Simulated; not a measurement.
## W: geometry relaxation

- system: W (Im-3m, 1 atom in the cell)
- method: DFT LDA, scalar-relativistic, plane waves, PAW, no spin polarisation

The structure derives from an entry of the Crystallography Open Database. It belongs to a series of runs on one base structure; here: relaxed at 5 GPa. Figures and captions count atoms from 1; the log counts them from 0 in places.

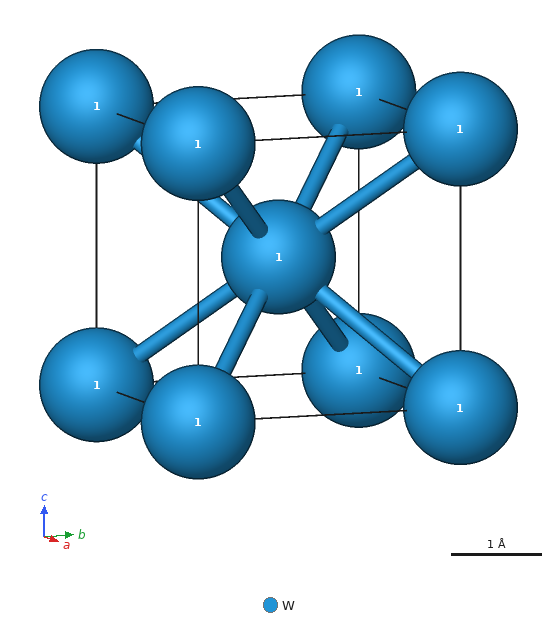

Figure 1. The input geometry (ball-and-stick view of the cell 2 times as large as that of the calculation, set on its symmetry axes, seen slightly off an axis; atoms are numbered from 1 in the order of the input).

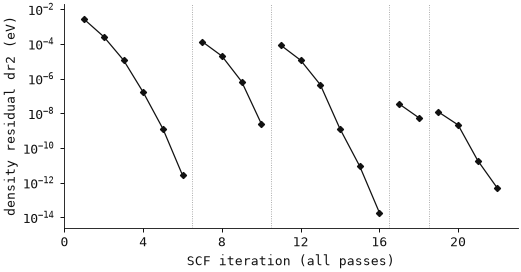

Figure 2. Convergence of the self-consistent field: density residual dr2 against the SCF iteration. The dotted lines part the SCF passes of the relaxation: geometry steps, rejected trials and re-solves on a re-selected basis. The 5 passes take 2 to 6 iterations each, 22 in all.

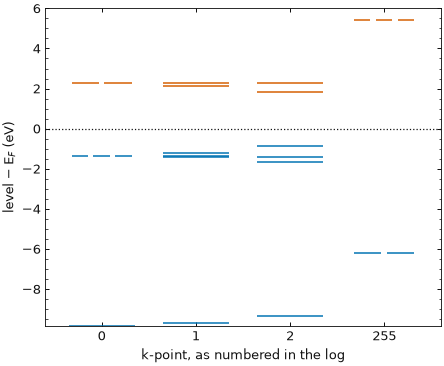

Figure 3. Kohn–Sham levels near the Fermi level (dotted) at the few k-points that the log prints; levels within 0.02 eV of each other stand side by side. The system is metallic on the full mesh.

These pictures come from the run below.

### Input file
```yaml
crystal:
  lattice:
    - [-1.5676597206, 1.5676597206, 1.5676597206]
    - [1.5676597206, -1.5676597206, 1.5676597206]
    - [1.5676597206, 1.5676597206, -1.5676597206]
  atoms:
    - { symbol: W, position: [0.0, 0.0, 0.0] }
basis:
  ecutwfc: 420
kpoints:
  mp_grid: { grid: [20, 20, 20] }
hamiltonian:
  xc: lda
scf:
  occupations: { method: fermi_dirac, width: 0.15 }
output:
  forces: true
  stress: true
  eigenvalues: true
relax:
  adjacent_minimum: "off"
  f_tol: 0.001
  max_steps: 60
  cell: { stress_tol: 0.02, p_target: 5.0 }
```

Command:
```bash
dft run input.yaml --threads 1 --pin off --max-ram 3072MiB --backend cpu --events-out ev --progress --plain --runs-dir out
```

### What the program printed
```
Engine: dft, x86_64-unknown-linux-gnu
Pseudopotentials: kind: paw
Pseudopotential: W, paw, valence charge 14, recommended cutoff 420 eV (normal), W.paw
Functional definition: SPW92
  exchange = slater_x
  correlation = pw_c
Crystal: 1 atoms, lattice volume = 15.410 Å³
Basis set: ecut = 420 eV, 321 PW (Γ)
Bands: 11, of which v1, the nominal top of the filled ones, is band 7 counted from 1 (6 counted from 0)
Symmetry: 48 space group operations
Space group: Im-3m (ITA 229), of the structure as read, at distance tolerance 2.5e-5 Å
k-points: 256 of 8000
Non-local potential: W, projectors of the file, l = 0: 3, l = 1: 2, l = 2: 2, l = 3: 1
PAW form: soft (Blöchl's): semilocal exchange-correlation on the pseudo side does not see the compensation charge
PAW frozen core: W, regenerated for the run's functional, and the local potential with it (the file was generated under x = pbe(κ = 0.804, μ = 0.2195149727645171), c = pbe(β = 0.06672455060314922))
PAW one-centre angular grid: W, 590 points (default); XC on 64 Gauss nodes
Initial density: superposition of atomic densities (neutral atoms: chi_scale 0, normalization atom), corrected by the library's trained network
Initial wavefunctions: pseudopotential atomic-orbital guess
Functional: x = slater, c = lda
SCF iter   1: F=—  HF=-10129.866817 eV  |F-HF|=—  |Δ(HF+E_count)|=         —  Δρ=5.04e-3  dr2=2.64e-3  ethr=1.77e-3  ⟨swp⟩=5.0  Hψ=14814  notcnv=0
preconditioner: auto → none  [metal: Δε(μ)=0.031 eV  Ē_g=9.279 eV  σ=0.150 eV  W_gap=0.05  n_scr=0 (ndim 8)  ℏωp=23.2 eV  f_vac=0.000  D(μ)=0.45/eV (n_scr^D=0)]
SCF iter   2: F=—  HF=-10129.865652 eV  |F-HF|=—  |Δ(HF+E_count)|=   1.16e-3  Δρ=2.16e-3  dr2=2.59e-4  ethr=1.89e-5  ⟨swp⟩=1.6  Hψ=5286  notcnv=0
SCF iter   3: F=—  HF=-10129.865660 eV  |F-HF|=—  |Δ(HF+E_count)|=   8.04e-6  Δρ=5.60e-4  dr2=1.17e-5  ethr=1.85e-6  ⟨swp⟩=2.1  Hψ=3438  notcnv=0
SCF iter   4: F=—  HF=-10129.865664 eV  |F-HF|=—  |Δ(HF+E_count)|=   3.11e-6  Δρ=3.73e-5  dr2=1.64e-7  ethr=8.36e-8  ⟨swp⟩=1.6  Hψ=3440  notcnv=0
iter 5 did not close the SCF: its close was put off for the readings that it lacked (scf_convergence_deferred on its scf_iter line)
SCF iter   5: F=-10129.865663 eV  HF=-10129.865663 eV  |F-HF|=1.04e-9  |Δ(HF+E_count)|=   7.96e-8  Δρ=3.53e-6  dr2=1.30e-9  ethr=1.17e-9  ⟨swp⟩=2.0  Hψ=4398  notcnv=0
SCF iter   6: F=-10129.865663 eV  HF=-10129.865663 eV  |F-HF|=0.00e0  |Δ(HF+E_count)|=  5.28e-10  Δρ=2.17e-7  dr2=2.67e-12  ethr=9.31e-12  ⟨swp⟩=1.8  Hψ=8415  notcnv=0
SCF 1 converged in 6 iterations: F = -10129.865663 eV  dr2 = 2.67e-12
  greatest PAW one-centre occupation: 1.000 electrons in one spin orbital (limit 2), on the W atom at site 0 (counted from 0), in its partial waves of l = 0
relax step   1: F+E_penalty+E_count = -10129.86566346 eV  Δ(F+E_penalty+E_count) = +0.000e0 eV  max|allowed force component| = 0.000e0 eV/Å  Δτ_max = 0.0000 Å  P = -0.000 GPa  Ω = 15.410 Å³  (6 SCF iters, dr2 threshold 1.00e-7 eV, accepted)
Crystal: 1 atoms, lattice volume = 14.617 Å³
Initial density: handed on by an earlier stage of this run
Initial wavefunctions: those handed on with the density
iter 1 solved again at ethr=7.29e-7 eV; its pass at ethr=3.10e-3 eV (dr2=1.02e-4 eV) is discarded
SCF iter   1: F=—  HF=-10129.819078 eV  |F-HF|=—  |Δ(HF+E_count)|=         —  Δρ=1.80e-3  dr2=1.36e-4  ethr=7.29e-7  ⟨swp⟩=2.0  Hψ=21210  notcnv=0
preconditioner: auto → none  [metal: Δε(μ)=0.020 eV  Ē_g=9.811 eV  σ=0.150 eV  W_gap=0.03  n_scr=0 (ndim 8)  ℏωp=23.8 eV  f_vac=0.000  D(μ)=0.44/eV (n_scr^D=0)]
SCF iter   2: F=—  HF=-10129.819128 eV  |F-HF|=—  |Δ(HF+E_count)|=   5.03e-5  Δρ=8.36e-4  dr2=2.00e-5  ethr=7.29e-7  ⟨swp⟩=2.0  Hψ=4494  notcnv=0
SCF iter   3: F=—  HF=-10129.819158 eV  |F-HF|=—  |Δ(HF+E_count)|=   2.98e-5  Δρ=1.35e-4  dr2=6.82e-7  ethr=1.43e-7  ⟨swp⟩=2.0  Hψ=3072  notcnv=0
SCF iter   4: F=-10129.819159 eV  HF=-10129.819159 eV  |F-HF|=2.12e-9  |Δ(HF+E_count)|=   6.44e-7  Δρ=8.50e-6  dr2=2.54e-9  ethr=7.14e-10  ⟨swp⟩=5.3  Hψ=13262  notcnv=0
SCF 2 converged in 4 iterations: F = -10129.819159 eV  dr2 = 2.54e-9
relax step   2: F+E_penalty+E_count = -10129.81915883 eV  Δ(F+E_penalty+E_count) = +4.650e-2 eV  max|allowed force component| = 0.000e0 eV/Å  Δτ_max = 0.0000 Å  P = +19.734 GPa  Ω = 14.617 Å³  energy of the carried Pulay correction = +2.090e-4 eV  (4 SCF iters, dr2 threshold 1.00e-7 eV, rejected (line search))
Crystal: 1 atoms, lattice volume = 15.201 Å³
iter 1 solved again at ethr=7.51e-7 eV; its pass at ethr=3.10e-3 eV (dr2=1.05e-4 eV) is discarded
SCF iter   1: F=—  HF=-10129.862641 eV  |F-HF|=—  |Δ(HF+E_count)|=         —  Δρ=1.34e-3  dr2=8.30e-5  ethr=7.51e-7  ⟨swp⟩=2.3  Hψ=20815  notcnv=0
preconditioner: auto → none  [metal: Δε(μ)=0.018 eV  Ē_g=9.428 eV  σ=0.150 eV  W_gap=0.03  n_scr=0 (ndim 8)  ℏωp=23.3 eV  f_vac=0.000  D(μ)=0.44/eV (n_scr^D=0)]
SCF iter   2: F=—  HF=-10129.862666 eV  |F-HF|=—  |Δ(HF+E_count)|=   2.45e-5  Δρ=6.17e-4  dr2=1.15e-5  ethr=5.93e-7  ⟨swp⟩=2.0  Hψ=4460  notcnv=0
SCF iter   3: F=—  HF=-10129.862682 eV  |F-HF|=—  |Δ(HF+E_count)|=   1.58e-5  Δρ=1.08e-4  dr2=4.45e-7  ethr=8.22e-8  ⟨swp⟩=2.0  Hψ=3072  notcnv=0
SCF iter   4: F=—  HF=-10129.862684 eV  |F-HF|=—  |Δ(HF+E_count)|=   1.86e-6  Δρ=6.06e-6  dr2=1.27e-9  ethr=3.18e-9  ⟨swp⟩=2.9  Hψ=4364  notcnv=0
SCF iter   5: F=—  HF=-10129.862684 eV  |F-HF|=—  |Δ(HF+E_count)|=  9.79e-10  Δρ=2.42e-7  dr2=9.04e-12  ethr=9.09e-12  ⟨swp⟩=2.3  Hψ=4558  notcnv=0
SCF iter   6: F=-10129.862684 eV  HF=-10129.862684 eV  |F-HF|=3.64e-12  |Δ(HF+E_count)|=  7.28e-12  Δρ=1.32e-8  dr2=1.91e-14  ethr=1.00e-12  ⟨swp⟩=5.5  Hψ=10371  notcnv=0
SCF 3 converged in 6 iterations: F = -10129.862684 eV  dr2 = 1.91e-14
relax step   3: F+E_penalty+E_count = -10129.86268363 eV  Δ(F+E_penalty+E_count) = +2.980e-3 eV  max|allowed force component| = 0.000e0 eV/Å  Δτ_max = 0.0000 Å  P = +4.705 GPa  Ω = 15.201 Å³  energy of the carried Pulay correction = +5.402e-5 eV  (6 SCF iters, accepted)
Crystal: 1 atoms, lattice volume = 15.188 Å³
iter 1 solved again at ethr=8.79e-10 eV; its pass at ethr=3.10e-3 eV (dr2=1.23e-7 eV) is discarded
SCF iter   1: F=—  HF=-10129.862296 eV  |F-HF|=—  |Δ(HF+E_count)|=         —  Δρ=2.88e-5  dr2=3.52e-8  ethr=8.79e-10  ⟨swp⟩=2.3  Hψ=18554  notcnv=0
preconditioner: auto → none  [metal: Δε(μ)=0.018 eV  Ē_g=9.435 eV  σ=0.150 eV  W_gap=0.03  n_scr=0 (ndim 8)  ℏωp=23.3 eV  f_vac=0.000  D(μ)=0.45/eV (n_scr^D=0)]
SCF iter   2: F=-10129.862296 eV  HF=-10129.862296 eV  |F-HF|=7.22e-9  |Δ(HF+E_count)|=   1.26e-8  Δρ=1.35e-5  dr2=5.63e-9  ethr=2.52e-10  ⟨swp⟩=4.1  Hψ=8584  notcnv=0
SCF 4 converged in 2 iterations: F = -10129.862296 eV  dr2 = 5.63e-9
relax step   4: F+E_penalty+E_count = -10129.86229558 eV  Δ(F+E_penalty+E_count) = +3.881e-4 eV  max|allowed force component| = 0.000e0 eV/Å  Δτ_max = 0.0000 Å  P = +5.007 GPa  Ω = 15.188 Å³  energy of the carried Pulay correction = +5.738e-5 eV  (2 SCF iters, dr2 threshold 1.00e-7 eV, accepted)
Initial wavefunctions: pseudopotential atomic-orbital guess (no wavefunctions were taken with the density)
iter 1 solved again at ethr=5.61e-8 eV; its pass at ethr=3.10e-3 eV (dr2=7.86e-6 eV) is discarded
SCF iter   1: F=—  HF=-10129.862239 eV  |F-HF|=—  |Δ(HF+E_count)|=         —  Δρ=2.02e-5  dr2=1.20e-8  ethr=5.61e-8  ⟨swp⟩=3.0  Hψ=22763  notcnv=0
SCF iter   2: F=—  HF=-10129.862238 eV  |F-HF|=—  |Δ(HF+E_count)|=   3.80e-7  Δρ=9.19e-6  dr2=2.15e-9  ethr=8.59e-11  ⟨swp⟩=2.0  Hψ=4461  notcnv=0
SCF iter   3: F=—  HF=-10129.862238 eV  |F-HF|=—  |Δ(HF+E_count)|=   2.44e-9  Δρ=6.87e-7  dr2=1.89e-11  ethr=1.54e-11  ⟨swp⟩=2.9  Hψ=4454  notcnv=0
SCF iter   4: F=-10129.862238 eV  HF=-10129.862238 eV  |F-HF|=3.64e-12  |Δ(HF+E_count)|=  3.64e-11  Δρ=1.11e-7  dr2=4.80e-13  ethr=1.00e-12  ⟨swp⟩=6.0  Hψ=11799  notcnv=0
SCF 5 converged in 4 iterations: F = -10129.862238 eV  dr2 = 4.80e-13
relax step   5: F+E_penalty+E_count = -10129.86223816 eV  Δ(F+E_penalty+E_count) = +5.742e-5 eV  max|allowed force component| = 0.000e0 eV/Å  Δτ_max = 0.0000 Å  P = +5.006 GPa  Ω = 15.188 Å³  stress off target by 6.11e-3 GPa  SCF on the basis re-selected at this cell (its energy is not comparable with the rows above)  (4 SCF iters)
basis re-selected at this cell: Δ(F+E_penalty+E_count) = +5.742e-5 eV, ΔP = -0.001 GPa vs the last step (what re-selecting the basis moved, of the pressure what is left beyond the Pulay correction that the steps carried, after the strain that the cell walked since its last selection, with what the two solves' SCF thresholds leave and, on support functions, any second-order correction that the steps lacked; it is no measure of the basis error at this ecutwfc). This SCF's stress stands 6.11e-3 GPa from its target on what of the cell is left free (relax.cell.stress_tol is 2.00e-2 GPa) and its largest allowed force component is 0.00e0 eV/Å (relax.f_tol is 1.00e-3 eV/Å): within both
SCF converged after 4 iterations
Free energy (F): -10129.862238 eV
Harris-Foulkes:  -10129.862238 eV  (|F-HF|=3.64e-12)
Internal energy: -10129.828097 eV  (E = F + TS)
E sigma→0 (E₀):  -10129.845168 eV
Entropy (-TS):   -0.034141 eV (-34.141 meV/atom)
Fermi energy:    23.389107 eV
--- Per-component energies (eV) ---
  E_band       = -71.054100
  E_kinetic    = 452.861943
  E_local      = -575.613836  (includes V_loc(G=0)·N_el)
  E_nonlocal   = 6.471143
  E_hartree    = 207.831326
  E_xc         = -265.934871
  E_vxc        = -240.078923  (∫ρ·V_xc dr)
  E_paw        = -8309.815541  (= ΣΔE_a)
  E_vpaw       = -130.357024  (= ΣTr[D̂ρ^β])
  E_aug_tail   = -0.000064  (compensation charges beyond the density's cutoff)
  E_ewald      = -1645.911350
  E_core_change = 0.283153  (= ΣΔE_core)
  E_smearing   = -0.034141  (= −TS)
  E_closure    = -0.000000  (closes the sum)
  Σ components = -10129.862238   (vs F -10129.862238, Δ=0.00e0)
--- Forces (eV/Å), atoms counted from 1 ---
  atom   1  W      0.00000000     0.00000000     0.00000000
  max |Σ_I F_I| component: 1.97e-31 eV/Å
--- Stress (GPa, compression-positive) ---
        5.006107       0.000000      -0.000000
        0.000000       5.006107      -0.000000
       -0.000000      -0.000000       5.006107
  P = ⅓ Tr σ = 5.0061 GPa (50.061 kbar)
--- Band table (eV; the first three rows and the last of 256) ---
  k-point 0: bands = ["-50.6765", "-14.1869", "-14.1869", "-14.1869", "13.5528", "22.0347", "22.0347", "22.0347", "25.6558", "25.6558", "38.0808"]
  k-point 1: bands = ["-50.6725", "-14.2268", "-14.1992", "-14.1871", "13.6816", "21.9563", "22.0191", "22.1594", "25.5258", "25.6567", "38.1923"]
  k-point 2: bands = ["-50.6610", "-14.3414", "-14.2347", "-14.1878", "14.0555", "21.7363", "21.9526", "22.5301", "25.2304", "25.6648", "38.4869"]
  k-point 255: bands = ["-50.3918", "-15.2239", "-15.2239", "-15.2239", "17.1814", "17.1814", "28.8268", "28.8268", "28.8268", "32.0524", "32.0524"]
--- Relaxed structure (4 steps of the walk, 3 accepted, 1 SCFs on fresh bases) ---
  F+E_penalty+E_count = -10129.86223816 eV   max|allowed force component| = 0.000e0 eV/Å   (the final SCF, on the basis selected at the relaxed cell)
  cell:  # Å, volume = 15.1885 Å³
    - [-1.560096115056106, 1.560096115056106, 1.560096115056106]
    - [1.560096115056106, -1.560096115056106, 1.560096115056106]
    - [1.560096115056106, 1.560096115056106, -1.560096115056106]
  atoms:
    - { symbol: W, position: [0.0, 0.0, 0.0] }
```

### Trajectory as extended XYZ (Å, eV, eV/Å), 5 frames, from step=1 to step=5
```
1
Lattice="-1.5677 1.5677 1.5677 1.5677 -1.5677 1.5677 1.5677 1.5677 -1.5677" Properties=species:S:1:pos:R:3:forces:R:3 step=1 energy=-10129.86566 pressure_GPa=-0.00
W     0.0000    0.0000    0.0000    0.0000   0.0000   0.0000
1
Lattice="-1.5403 1.5403 1.5403 1.5403 -1.5403 1.5403 1.5403 1.5403 -1.5403" Properties=species:S:1:pos:R:3:forces:R:3 step=2 energy=-10129.81916 pressure_GPa=19.73 accepted=F
W     0.0000    0.0000    0.0000    0.0000   0.0000   0.0000
1
Lattice="-1.5605 1.5605 1.5605 1.5605 -1.5605 1.5605 1.5605 1.5605 -1.5605" Properties=species:S:1:pos:R:3:forces:R:3 step=3 energy=-10129.86268 pressure_GPa=4.71
W     0.0000    0.0000    0.0000    0.0000   0.0000   0.0000
1
Lattice="-1.5601 1.5601 1.5601 1.5601 -1.5601 1.5601 1.5601 1.5601 -1.5601" Properties=species:S:1:pos:R:3:forces:R:3 step=4 energy=-10129.86230 pressure_GPa=5.01
W     0.0000    0.0000    0.0000    0.0000   0.0000   0.0000
1
Lattice="-1.5601 1.5601 1.5601 1.5601 -1.5601 1.5601 1.5601 1.5601 -1.5601" Properties=species:S:1:pos:R:3:forces:R:3 step=5 energy=-10129.86224 pressure_GPa=5.01
W     0.0000    0.0000    0.0000    0.0000   0.0000   0.0000
```

### Summary

| quantity | value |
| --- | --- |
| outcome | converged |
| space group (tolerance 0.01 Å) | Im-3m (229) |
| electrons treated | 14 |
| free energy | −10129.8622 eV |
| Fermi energy | 23.389 eV |
| gap on the k-point mesh | none (metallic) |
| pressure | 5.01 GPa |
| final volume | 15.19 Å³ |
| largest force (length of the vector) at the end | under 0.001 eV/Å |
| final cell | a = 2.702 Å, b = 2.702 Å, c = 2.702 Å, α = 109.47°, β = 109.47°, γ = 109.47° |
| hardware | 1 thread of Intel Xeon (Granite Rapids), 32 GiB of memory available, shared host |
| wall time | 6.8 s |
| peak memory | 0.39 GiB |

Results for this metal are sensitive to the k-point mesh. Spin–orbit coupling is left out, which matters for W. The cell was relaxed to the target pressure of the input; what is minimised is then the enthalpy E + pV.
